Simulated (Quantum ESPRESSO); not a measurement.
**BaO (Fm-3m): modes at Γ and the response to a field**

Aim: the zone-centre modes of BaO (Fm-3m).

Method: DFT LDA, scalar-relativistic, plane waves, PseudoDojo norm-conserving pseudopotentials, in Quantum ESPRESSO 7.5.

The database entry behind the starting cell differs from later determinations by our own check (0.1 to 0.3 % short, probably kX units), so it need not match the best structure at ambient conditions.

## 1. The starting structure

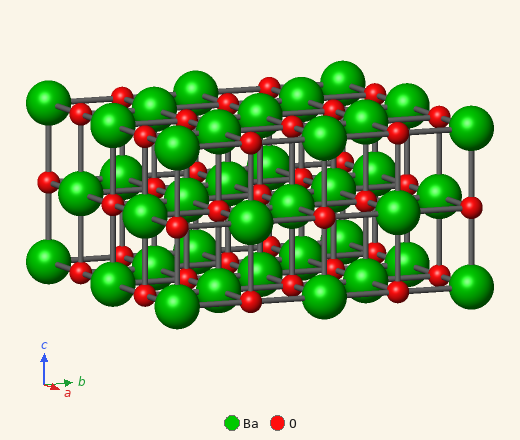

Start, viewed slightly off an axis; barium green, oxygen red. 2×2×1 cells are drawn. This picture shows the conventional cell, with its axes. Some periodic images of atoms are drawn too.

## 2. A first look

Before anything dear is run, a loose run with smearing shows whether this is a metal and how far the cell is from rest.

probe.in

```
 &control
    calculation='scf',
    prefix='x',
    outdir='./tmp',
    pseudo_dir='./pseudo',
    tprnfor=.true.,
    tstress=.true.,
    verbosity='high',
 /
 &system
    ibrav=0,
    nat=2,
    ntyp=2,
    ecutwfc=72.0,
    occupations='smearing',
    smearing='gaussian',
    degauss=0.01,
 /
 &electrons
    conv_thr=1.0d-07,
    mixing_beta=0.7,
    electron_maxstep=100,
 /
ATOMIC_SPECIES
 Ba    137.3270  Ba.upf
 O      15.9990  O.upf
CELL_PARAMETERS angstrom
     0.000000000    2.761500000    2.761500000
     2.761500000    0.000000000    2.761500000
     2.761500000    2.761500000    0.000000000
ATOMIC_POSITIONS crystal
 Ba     0.000000000   0.000000000   0.000000000
 O      0.500000000   0.500000000   0.500000000
K_POINTS automatic
 6 6 6 0 0 0
```

The run is started by

```console
$ OMP_NUM_THREADS=1 mpirun -n 4 pw.x -nk 4 -in probe.in > probe.out
```

The program printed:

```text
[banners, grids, parts of the stress and lines that vanish by symmetry left out]
Program PWSCF v.7.5
     Message from routine setup:
     using ibrav=0 with symmetry is DISCOURAGED, use correct ibrav instead
[...]
kinetic-energy cutoff     =      72.0000  Ry
     charge density cutoff     =     288.0000  Ry
     scf convergence threshold =      1.0E-07
[...]
Exchange-correlation= SLA  PW   NOGX NOGC
                           (   1   4   0   0   0   0   0)
[...]
48 Sym. Ops., with inversion, found
[...]
(     0          1          0      )
                  (     0          0          1      )
[...]
( -0.0000000  1.0000000  0.0000000 )
                  ( -0.0000000  0.0000000  1.0000000 )
[...]
(     1          0         -1      )
                  (     0          0         -1      )
[...]
(  0.0000000 -1.0000000 -0.0000000 )
[...]
(    -1          1          0      )
                  (     0          1         -1      )
[...]
( -1.0000000  0.0000000 -0.0000000 )
                  ( -0.0000000  1.0000000 -0.0000000 )
[...]
number of k points=    16  Gaussian smearing, width (Ry)=  0.0100
[...]
End of self-consistent calculation
[...]
the Fermi energy is     9.2305 ev
!    total energy              =     -89.57360328 Ry
[...]
convergence has been achieved in  10 iterations
[...]
atom    1 type  1   force =     0.00000000    0.00000000    0.00000000
     atom    2 type  2   force =    -0.00000000    0.00000000    0.00000000
[...]
Total force =     0.000000     Total SCF correction =     0.000000
[...]
total   stress  (Ry/bohr**3)                   (kbar)     P=      -34.80
[...]
XML data file, charge density, pseudopotentials, collected wavefunctions

   JOB DONE.
```

Wall time 2.6 s (4 MPI ranks of Arm Neoverse V2, shared host); 10 s of CPU time.

Numbers from this step:

```yaml
volume_per_atom: 21.06 Å³
pressure: -3.480 GPa
gap_on_the_k_mesh: 1.847 eV
```

A gap of 1.8 eV opens on this mesh, so the crystal is taken as an insulator; the start stands at -3.5 GPa.

## 3. Relaxing the cell and atoms

The harmonic expansion starts where the forces on the atoms vanish, and stress shifts the frequencies, so cell and atoms are relaxed with tight thresholds.

relax.in

```
 &control
    calculation='vc-relax',
    prefix='x',
    outdir='./tmp',
    pseudo_dir='./pseudo',
    tprnfor=.true.,
    tstress=.true.,
    forc_conv_thr=2.0d-05,
    etot_conv_thr=1.0d-07,
    nstep=40,
 /
 &system
    ibrav=0,
    nat=2,
    ntyp=2,
    ecutwfc=72.0,
    occupations='fixed',
    nbnd=10,
 /
 &electrons
    conv_thr=1.0d-11,
    mixing_beta=0.7,
    electron_maxstep=100,
 /
 &ions
 /
 &cell
    press_conv_thr=0.2,
 /
ATOMIC_SPECIES
 Ba    137.3270  Ba.upf
 O      15.9990  O.upf
CELL_PARAMETERS angstrom
     0.000000000    2.761500000    2.761500000
     2.761500000    0.000000000    2.761500000
     2.761500000    2.761500000    0.000000000
ATOMIC_POSITIONS crystal
 Ba     0.000000000   0.000000000   0.000000000
 O      0.500000000   0.500000000   0.500000000
K_POINTS automatic
 8 8 8 0 0 0
```

The run is started by

```console
$ OMP_NUM_THREADS=1 mpirun -n 4 pw.x -nk 4 -in relax.in > relax.out
```

The program printed:

```text
[banners, grids, parts of the stress and lines that vanish by symmetry left out]
[banner, memory and clock lines left out]
Program PWSCF v.7.5

[...]
kinetic-energy cutoff     =      72.0000  Ry
     charge density cutoff     =     288.0000  Ry
     scf convergence threshold =      1.0E-11
[...]
energy convergence thresh.=      1.0E-07
     force convergence thresh. =      2.0E-05
     press convergence thresh. =      2.0E-01
     Exchange-correlation= SLA  PW   NOGX NOGC
                           (   1   4   0   0   0   0   0)
[...]
48 Sym. Ops., with inversion, found
[...]
number of k points=    29
[...]
End of self-consistent calculation
[...]
highest occupied, lowest unoccupied level (ev):     8.3924   10.2404
!    total energy              =     -89.57360797 Ry
[...]
convergence has been achieved in  16 iterations
[...]
atom    1 type  1   force =    -0.00000000    0.00000000    0.00000000
     atom    2 type  2   force =     0.00000000   -0.00000000   -0.00000000
     Total force =     0.000000     Total SCF correction =     0.000000
[...]
total   stress  (Ry/bohr**3)                   (kbar)     P=      -34.69
[...]
number of bfgs steps    =   0
[...]
CELL_PARAMETERS (angstrom)
[...]
ATOMIC_POSITIONS (crystal)
Ba               0.0000000000        0.0000000000       -0.0000000000
O                0.5000000000        0.5000000000        0.5000000000
[...]
New effective cutoffs (rho, wfc):  290.45   72.84
[...]
End of self-consistent calculation
[...]
highest occupied, lowest unoccupied level (ev):     8.6452   10.4269
!    total energy              =     -89.57455545 Ry
[...]
convergence has been achieved in   7 iterations
[...]
atom    1 type  1   force =     0.00000000   -0.00000000    0.00000000
     atom    2 type  2   force =     0.00000000    0.00000000   -0.00000000
     Total force =     0.000000     Total SCF correction =     0.000000
[...]
total   stress  (Ry/bohr**3)                   (kbar)     P=      -20.89
[...]
number of bfgs steps    =   1
[...]
CELL_PARAMETERS (angstrom)
[...]
ATOMIC_POSITIONS (crystal)
Ba              -0.0000000000        0.0000000000       -0.0000000000
O                0.5000000000        0.5000000000        0.5000000000
[...]
New effective cutoffs (rho, wfc):  295.58   74.13
[...]
End of self-consistent calculation
[...]
highest occupied, lowest unoccupied level (ev):     9.0312   10.7079
!    total energy              =     -89.57504407 Ry
[...]
convergence has been achieved in   9 iterations
[...]
atom    1 type  1   force =    -0.00000000    0.00000000    0.00000000
     atom    2 type  2   force =     0.00000000    0.00000000    0.00000000
     Total force =     0.000000     Total SCF correction =     0.000000
[...]
total   stress  (Ry/bohr**3)                   (kbar)     P=        1.55
[...]
number of bfgs steps    =   2
[...]
CELL_PARAMETERS (angstrom)
[...]
ATOMIC_POSITIONS (crystal)
[...]
New effective cutoffs (rho, wfc):  295.23   74.04
[...]
End of self-consistent calculation
[...]
highest occupied, lowest unoccupied level (ev):     9.0044   10.6885
!    total energy              =     -89.57504653 Ry
[...]
convergence has been achieved in   7 iterations
[...]
atom    1 type  1   force =     0.00000000    0.00000000    0.00000000
     atom    2 type  2   force =    -0.00000000    0.00000000    0.00000000
     Total force =     0.000000     Total SCF correction =     0.000000
[...]
total   stress  (Ry/bohr**3)                   (kbar)     P=       -0.06
[...]
number of bfgs steps    =   3
[...]
small trust_radius: resetting bfgs history
[...]
CELL_PARAMETERS (angstrom)
[...]
ATOMIC_POSITIONS (crystal)
[...]
New effective cutoffs (rho, wfc):  295.24   74.04
[...]
End of self-consistent calculation
[...]
highest occupied, lowest unoccupied level (ev):     9.0049   10.6888
!    total energy              =     -89.57504654 Ry
[...]
convergence has been achieved in   4 iterations
[...]
atom    1 type  1   force =     0.00000000   -0.00000000   -0.00000000
     atom    2 type  2   force =    -0.00000000    0.00000000    0.00000000
     Total force =     0.000000     Total SCF correction =     0.000000
[...]
total   stress  (Ry/bohr**3)                   (kbar)     P=       -0.03
[...]
bfgs converged in   5 scf cycles and   4 bfgs steps
[...]
End of BFGS Geometry Optimization
     Final enthalpy           =     -89.5750465360 Ry
     File ./tmp/x.bfgs deleted, as requested
[...]
CELL_PARAMETERS (angstrom)
[...]
ATOMIC_POSITIONS (crystal)
Ba               0.0000000000        0.0000000000       -0.0000000000
O                0.5000000000        0.5000000000        0.5000000000
[...]
Final scf calculation at the relaxed structure.
[...]
kinetic-energy cutoff     =      72.0000  Ry
     charge density cutoff     =     288.0000  Ry
     scf convergence threshold =      1.0E-13
[...]
press convergence thresh. =      2.0E-01
     Exchange-correlation= SLA  PW   NOGX NOGC
                           (   1   4   0   0   0   0   0)
[...]
48 Sym. Ops., with inversion, found
[...]
number of k points=    29
[...]
c_bands:  1 eigenvalues not converged
     c_bands:  1 eigenvalues not converged
[...]
End of self-consistent calculation
[...]
highest occupied, lowest unoccupied level (ev):     9.0051   10.6889
!    total energy              =     -89.57475220 Ry
[...]
convergence has been achieved in  20 iterations
[...]
atom    1 type  1   force =     0.00000000    0.00000000    0.00000000
     atom    2 type  2   force =     0.00000000    0.00000000    0.00000000
     Total force =     0.000000     Total SCF correction =     0.000000
[...]
total   stress  (Ry/bohr**3)                   (kbar)     P=       -1.68
[...]
XML data file, charge density, pseudopotentials, collected wavefunctions
```

Run time: 21 s. Hardware: 4 MPI ranks.

The steps of the relaxation:

| step | energy less that of the first step (eV) | largest force (eV/Å) | pressure (GPa) | volume (Å³) |
| --- | --- | --- | --- | --- |
| 1 | 0.0000 | 0.0000 | -3.47 | 42.12 |
| 2 | -0.0129 | 0.0000 | -2.09 | 41.38 |
| 3 | -0.0195 | 0.0000 | 0.15 | 40.30 |
| 4 | -0.0196 | 0.0000 | -0.01 | 40.38 |
| 5 | -0.0196 | 0.0000 | 0.00 | 40.38 |
| 6 | -0.0156 | 0.0000 | -0.17 | 40.38 |

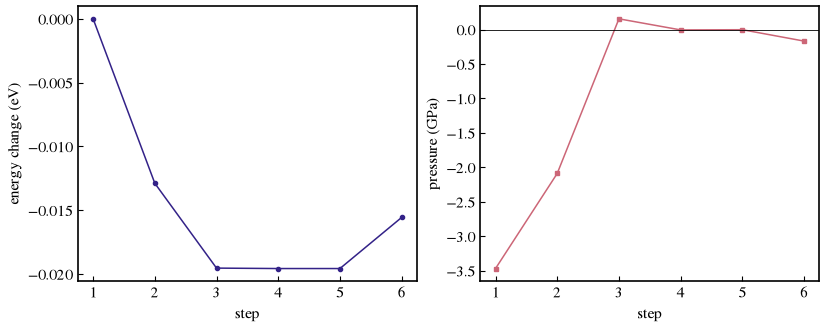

Energy and pressure along the relaxation.

| conventional cell, symmetrised | before | after | change |
| --- | --- | --- | --- |
| a (Å) | 5.523 | 5.446 | -1.4 % |
| b (Å) | 5.523 | 5.446 | -1.4 % |
| c (Å) | 5.523 | 5.446 | -1.4 % |
| volume (Å³/atom) | 21.06 | 20.19 | -4.1 % |

Final coordinates:

```xyz
2
Lattice="0.0000 2.7229 2.7229 2.7229 0.0000 2.7229 2.7229 2.7229 0.0000" Properties=species:S:1:pos:R:3 pbc="T T T"
Ba    0.0000    0.0000    0.0000
O     2.7229    2.7229    2.7229
```

The last row of the table of steps is pw.x's closing run on a basis chosen anew for the final cell, so its energy can jump.

Read from the output:

| Item | Value |
| --- | --- |
| volume per atom | 20.19 Å³ |
| pressure | -0.168 GPa |
| gap on the k-mesh | 1.684 eV |

The volume changes by -4.1 % from the cell with which this run began.

## 4. Relaxation

A variable-cell run keeps the plane waves of its start, so its end shows a stress on a fresh basis; a second run from that cell removes it.

Edit relax.in of step 3 so:

```diff
@@ -33,5 +33,5 @@
 CELL_PARAMETERS angstrom
-     0.000000000    2.761500000    2.761500000
-     2.761500000    0.000000000    2.761500000
-     2.761500000    2.761500000    0.000000000
+     0.000000000    2.722883539    2.722883539
+     2.722883539    0.000000000    2.722883539
+     2.722883539    2.722883539    0.000000000
 ATOMIC_POSITIONS crystal
```

The program printed:

```text
[banners, grids, parts of the stress and lines that vanish by symmetry left out]
[banner, memory and clock lines left out]
Program PWSCF v.7.5

[...]
kinetic-energy cutoff     =      72.0000  Ry
     charge density cutoff     =     288.0000  Ry
     scf convergence threshold =      1.0E-11
[...]
energy convergence thresh.=      1.0E-07
     force convergence thresh. =      2.0E-05
     press convergence thresh. =      2.0E-01
     Exchange-correlation= SLA  PW   NOGX NOGC
                           (   1   4   0   0   0   0   0)
[...]
48 Sym. Ops., with inversion, found
[...]
number of k points=    29
[...]
End of self-consistent calculation
[...]
highest occupied, lowest unoccupied level (ev):     9.0051   10.6889
!    total energy              =     -89.57475220 Ry
[...]
convergence has been achieved in  15 iterations
[...]
atom    1 type  1   force =     0.00000000    0.00000000   -0.00000000
     atom    2 type  2   force =     0.00000000    0.00000000   -0.00000000
     Total force =     0.000000     Total SCF correction =     0.000000
[...]
total   stress  (Ry/bohr**3)                   (kbar)     P=       -1.68
[...]
number of bfgs steps    =   0
[...]
CELL_PARAMETERS (angstrom)
[...]
ATOMIC_POSITIONS (crystal)
Ba              -0.0000000000       -0.0000000000        0.0000000000
O                0.5000000000        0.5000000000        0.5000000000
[...]
New effective cutoffs (rho, wfc):  287.94   72.03
[...]
End of self-consistent calculation
[...]
highest occupied, lowest unoccupied level (ev):     9.0179   10.6981
!    total energy              =     -89.57475424 Ry
[...]
convergence has been achieved in   5 iterations
[...]
atom    1 type  1   force =    -0.00000000   -0.00000000    0.00000000
     atom    2 type  2   force =    -0.00000000    0.00000000   -0.00000000
     Total force =     0.000000     Total SCF correction =     0.000000
[...]
total   stress  (Ry/bohr**3)                   (kbar)     P=       -0.90
[...]
number of bfgs steps    =   1
[...]
CELL_PARAMETERS (angstrom)
[...]
ATOMIC_POSITIONS (crystal)
Ba              -0.0000000000        0.0000000000        0.0000000000
O                0.5000000000        0.5000000000        0.5000000000
[...]
New effective cutoffs (rho, wfc):  288.14   72.08
[...]
End of self-consistent calculation
[...]
highest occupied, lowest unoccupied level (ev):     9.0327   10.7088
!    total energy              =     -89.57475506 Ry
[...]
convergence has been achieved in   7 iterations
[...]
atom    1 type  1   force =     0.00000000   -0.00000000   -0.00000000
     atom    2 type  2   force =    -0.00000000    0.00000000    0.00000000
     Total force =     0.000000     Total SCF correction =     0.000000
[...]
total   stress  (Ry/bohr**3)                   (kbar)     P=        0.01
[...]
number of bfgs steps    =   2
[...]
small trust_radius: resetting bfgs history
[...]
CELL_PARAMETERS (angstrom)
[...]
ATOMIC_POSITIONS (crystal)
Ba              -0.0000000000        0.0000000000       -0.0000000000
O                0.5000000000        0.5000000000        0.5000000000
[...]
New effective cutoffs (rho, wfc):  288.13   72.08
[...]
End of self-consistent calculation
[...]
highest occupied, lowest unoccupied level (ev):     9.0327   10.7088
!    total energy              =     -89.57475506 Ry
[...]
convergence has been achieved in   3 iterations
[...]
atom    1 type  1   force =     0.00000000   -0.00000000   -0.00000000
     atom    2 type  2   force =    -0.00000000    0.00000000    0.00000000
     Total force =     0.000000     Total SCF correction =     0.000000
[...]
total   stress  (Ry/bohr**3)                   (kbar)     P=        0.00
[...]
bfgs converged in   4 scf cycles and   3 bfgs steps
[...]
End of BFGS Geometry Optimization
     Final enthalpy           =     -89.5747550613 Ry
     File ./tmp/x.bfgs deleted, as requested
[...]
CELL_PARAMETERS (angstrom)
[...]
ATOMIC_POSITIONS (crystal)
Ba              -0.0000000000        0.0000000000       -0.0000000000
O                0.5000000000        0.5000000000        0.5000000000
[...]
Final scf calculation at the relaxed structure.
[...]
kinetic-energy cutoff     =      72.0000  Ry
     charge density cutoff     =     288.0000  Ry
     scf convergence threshold =      1.0E-13
[...]
press convergence thresh. =      2.0E-01
     Exchange-correlation= SLA  PW   NOGX NOGC
                           (   1   4   0   0   0   0   0)
[...]
48 Sym. Ops., with inversion, found
[...]
number of k points=    29
[...]
c_bands:  1 eigenvalues not converged
     c_bands:  1 eigenvalues not converged
     c_bands:  1 eigenvalues not converged
     c_bands:  1 eigenvalues not converged
[...]
End of self-consistent calculation
[...]
highest occupied, lowest unoccupied level (ev):     9.0328   10.7088
!    total energy              =     -89.57474061 Ry
[...]
convergence has been achieved in  19 iterations
[...]
atom    1 type  1   force =     0.00000000    0.00000000    0.00000000
     atom    2 type  2   force =     0.00000000    0.00000000   -0.00000000
     Total force =     0.000000     Total SCF correction =     0.000000
[...]
total   stress  (Ry/bohr**3)                   (kbar)     P=       -0.07
[...]
XML data file, charge density, pseudopotentials, collected wavefunctions
```

Wall time 16 s (4 MPI ranks); 64 s of CPU time.

Little changed from the start: no atom moved by 0.005 Å and no cell edge by 0.1 %.

The last row of the table of steps is pw.x's closing run on a basis chosen anew for the final cell, so its energy can jump.

Read from the output:

| Property | Result |
| --- | --- |
| volume per atom | 20.15 Å³ |
| pressure | -0.007000 GPa |
| gap on the k-mesh | 1.676 eV |

## 5. Self-consistent run for the response

Perturbation theory inherits every error of the wavefunctions, so the threshold is set near the limit of the arithmetic. With a gap, occupations are fixed, which also allows the response to an electric field.

scf.in

```
 &control
    calculation='scf',
    prefix='x',
    outdir='./tmp',
    pseudo_dir='./pseudo',
    tprnfor=.true.,
    tstress=.true.,
 /
 &system
    ibrav=0,
    nat=2,
    ntyp=2,
    ecutwfc=72.0,
    occupations='fixed',
    nbnd=10,
 /
 &electrons
    conv_thr=1.0d-12,
    mixing_beta=0.7,
    electron_maxstep=100,
 /
ATOMIC_SPECIES
 Ba    137.3270  Ba.upf
 O      15.9990  O.upf
CELL_PARAMETERS angstrom
     0.000000000    2.721209231    2.721209231
     2.721209231    0.000000000    2.721209231
     2.721209231    2.721209231    0.000000000
ATOMIC_POSITIONS crystal
 Ba     0.000000000   0.000000000   0.000000000
 O      0.500000000   0.500000000   0.500000000
K_POINTS automatic
 8 8 8 0 0 0
```

The run is started by

```console
$ OMP_NUM_THREADS=1 mpirun -n 4 pw.x -nk 4 -in scf.in > scf.out
```

The program printed:

```text
[banners, grids, parts of the stress and lines that vanish by symmetry left out]
[banner, memory and clock lines left out]
Program PWSCF v.7.5

[...]
kinetic-energy cutoff     =      72.0000  Ry
     charge density cutoff     =     288.0000  Ry
     scf convergence threshold =      1.0E-12
[...]
Exchange-correlation= SLA  PW   NOGX NOGC
                           (   1   4   0   0   0   0   0)
[...]
48 Sym. Ops., with inversion, found
[...]
number of k points=    29
[...]
End of self-consistent calculation
[...]
highest occupied, lowest unoccupied level (ev):     9.0328   10.7088
!    total energy              =     -89.57474061 Ry
[...]
convergence has been achieved in  16 iterations
[...]
atom    1 type  1   force =     0.00000000    0.00000000   -0.00000000
     atom    2 type  2   force =     0.00000000   -0.00000000    0.00000000
     Total force =     0.000000     Total SCF correction =     0.000000
[...]
total   stress  (Ry/bohr**3)                   (kbar)     P=       -0.07
[...]
XML data file, charge density, pseudopotentials, collected wavefunctions
```

The job ended after 5.4 s (4 MPI ranks).

The cell stands at -0.0070 GPa, close enough for phonons.

[end of part 1 of 2]

[Host names and launcher messages were left out of these logs when they were recorded.]

[Logs are printed without paths, hosts, clocks, repeated set-up lines and the standing remarks that a program may print on its own settings, such as how far it seeks lower states.]

[Hosts, paths, dates, database ids (printed as entryN), source tags and the programs' standing remarks are cut or masked in the printed files.]
